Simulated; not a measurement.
# In(H2O)H3 (InH₅O): reading failed and doubtful runs

2 inputs were typed for In(H2O)H3 (InH₅O). Each is run as it stands; the log then has to tell whether the result can be used.

Computed with an electronic-structure code, Gaussian basis. Level: the settings change from run to run.

**1. The molecule**

The structure was relaxed beforehand with PBE-D4 in a triple-zeta def2 set. In takes a core potential in def2 sets; no spin-orbit term is included.

7 atoms, charge 0, spin multiplicity 1.

Atoms are counted from 1 here; the program's logs count them from 0.

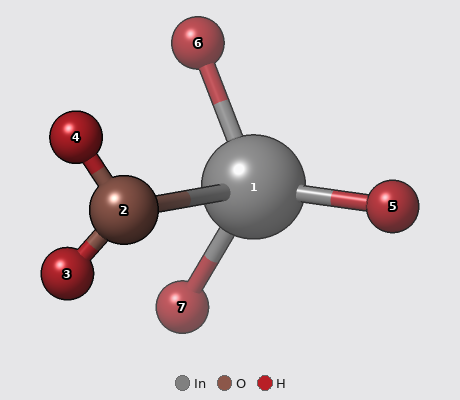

The structure; indium grey, oxygen brown, hydrogen red; atoms are numbered from 1 in the order of the file.

Geometry (Å):

```xyz
7
H5InO
In    0.1273   -0.0709   -1.0932
O     0.2001    0.0424    1.3815
H    -0.4087   -0.6444    1.7070
H    -0.2090    0.8905    1.6301
H     1.8153   -0.2972   -1.4216
H    -0.5769    1.5262   -1.1749
H    -0.9481   -1.4465   -1.0288
```

**2. Input 1**

in.yaml

```yaml
crystal:
  periodic: [false, false, false]
  atoms:
    - {symbol: In, position_ang: [0.127289, -0.070932, -1.093177]}
    - {symbol: O, position_ang: [0.200126, 0.042443, 1.381477]}
    - {symbol: H, position_ang: [-0.408689, -0.644405, 1.706956]}
    - {symbol: H, position_ang: [-0.209026, 0.890451, 1.630087]}
    - {symbol: H, position_ang: [1.815316, -0.297214, -1.421584]}
    - {symbol: H, position_ang: [-0.576891, 1.526172, -1.174919]}
    - {symbol: H, position_ang: [-0.948126, -1.446503, -1.028839]}
basis:
  gaussian: {orbitals: def2-TZVP}
hamiltonian: {xc: {name: CCSD(T)}, dispersion: d4}
scf: {lower_state_search: light}
output: {forces: true}
```

Run with:

```
$ dft run in.yaml --threads 4 --pin off --events-out ev --progress --plain --max-ram 3916MiB
```

The log of the run:

```text
Error: YAML parse error: error: line 13 column 19: hamiltonian.xc: no functional is named "CCSD(T)"; the names, which are not case-sensitive, are SVWN5, SPW92, PBE, PBE0, PBEsol, revPBE, revPBE0, RPBE, rPW86-PBE, HSE06, wPBEh, LC-wPBE, HISS, HF, BLYP, B3LYP, B3LYP5, BHLYP, CAM-B3LYP, r2SCAN, r2SCANh, r2SCAN0, r2SCAN50, B97, wB97, wB97X, wB97X-V, B97M-V, wB97M-V, B2PLYP, B2GP-PLYP, PBE0-DH, PBE-QIDH
  --> <input>:13:19
   |
11 | basis:
12 |   gaussian: {orbitals: def2-TZVP}
13 | hamiltonian: {xc: {name: CCSD(T)}, dispersion: d4}
   |                   ^ hamiltonian.xc: no functional is named "CCSD(T)"; the names, which are not case-sensitive, are SVWN5, SPW92, PBE, PBE0, PBEsol, revPBE, revPBE0, RPBE, rPW86-PBE, HSE06, wPBEh, LC-wPBE, HISS, HF, BLYP, B3LYP, B3LYP5, BHLYP, CAM-B3LYP, r2SCAN, r2SCANh, r2SCAN0, r2SCAN50, B97, wB97, wB97X, wB97X-V, B97M-V, wB97M-V, B2PLYP, B2GP-PLYP, PBE0-DH, PBE-QIDH
14 | scf: {lower_state_search: light}
15 | output: {forces: true}
   |
```

It took 0.05 s on 4 threads of Arm Neoverse V1, shared host.

Diagnosis: The program refused the input. The method's name isn't one that the program takes here. To mend it, set xc to hf, put the coupled-cluster method under correlation, and drop any dispersion key.

**3. Input 2**

in.yaml

```yaml
crystal:
  periodic: [false, false, false]
  atoms:
    - {symbol: In, position_ang: [0.122198, -0.068095, -1.049450]}
    - {symbol: O, position_ang: [0.192121, 0.040745, 1.326218]}
    - {symbol: H, position_ang: [-0.392342, -0.618629, 1.638678]}
    - {symbol: H, position_ang: [-0.200665, 0.854833, 1.564883]}
    - {symbol: H, position_ang: [1.742704, -0.285326, -1.364721]}
    - {symbol: H, position_ang: [-0.553815, 1.465125, -1.127923]}
    - {symbol: H, position_ang: [-0.910201, -1.388643, -0.987686]}
basis:
  gaussian: {orbitals: def2-mTZVPP, final_grid: {core_spheres: 1, valence_spheres: 1, degree: 3}}
hamiltonian: {xc: {name: PBE}}
scf: {omitted_lower_state_checks: [starts]}
output: {forces: true}
```

Launched as before.

The log of the run, cut to the lines that bear on the results:

```text
Functional definition: PBE
  name "PBE"
  cite "Perdew, Burke & Ernzerhof, Phys. Rev. Lett. 77, 3865 (1996) doi:10.1103/PhysRevLett.77.3865"
  parent pbe
[...]
805 factors; their error is unknown
[...]
a density is far from that of the atoms, so the factors are made again for it
988 factors; integrals over basis functions are off by at most 8.7e-4 eV
[...]
mean field -7345.33041986 eV, -269.9359140861 hartree, gradient 2.4e-5 eV, S^2 0.000000; 0 other end points of the search recorded, 0 dependent functions left out
[...]
reference -7345.33062759 eV, -269.9359217199 hartree; 17, 17 occupied and 68, 68 virtual orbitals, 988 factors
Total energy: -7345.33062759 eV, -269.9359217199 hartree
Atom 0 at     0.122198    -0.068095    -1.049450 Å, force    -2.371482     1.325242    29.973788 eV/Å
Atom 1 at     0.192121     0.040745     1.326218 Å, force   -36.945277     4.084737     6.810435 eV/Å
Atom 2 at    -0.392342    -0.618629     1.638678 Å, force    19.758422    14.613179   -16.430135 eV/Å
Atom 3 at    -0.200665     0.854833     1.564883 Å, force    15.769922   -19.728532   -14.070910 eV/Å
Atom 4 at     1.742704    -0.285326    -1.364721 Å, force     5.575308    -0.130607    -5.652375 eV/Å
Atom 5 at    -0.553815     1.465125    -1.127923 Å, force    -0.380211     1.754728    -0.584121 eV/Å
Atom 6 at    -0.910201    -1.388643    -0.987686 Å, force    -1.406682    -1.918748    -0.046682 eV/Å
Dipole moment:    -0.772931    -0.008855    -3.172150 e Å
Checks for a lower state left out: starts
```

Wall time 1.6 s (4 threads of Arm Neoverse V1, shared host).

What is wrong: The run converged, but a converged run isn't a right one. The integration grid is far too coarse. Its coordinates are also moved off the relaxed structure. Its energy carries the error of the grid. Cure: drop final_grid and take the default grid.

**4. Summary**

| input | level | ended | cause | time |
| --- | --- | --- | --- | --- |
| 1 | CCSD(T)/def2-TZVP | refused | the method's name isn't one that the program takes here | 0.05 s |
| 2 | PBE/def2-mTZVPP | converged | the integration grid is far too coarse | 1.6 s |

1 refused, 1 converged. A refusal costs next to no computing time. The dangerous case is the input that converges on a wrong geometry, charge, spin, basis or grid: often only a look at the input shows it.
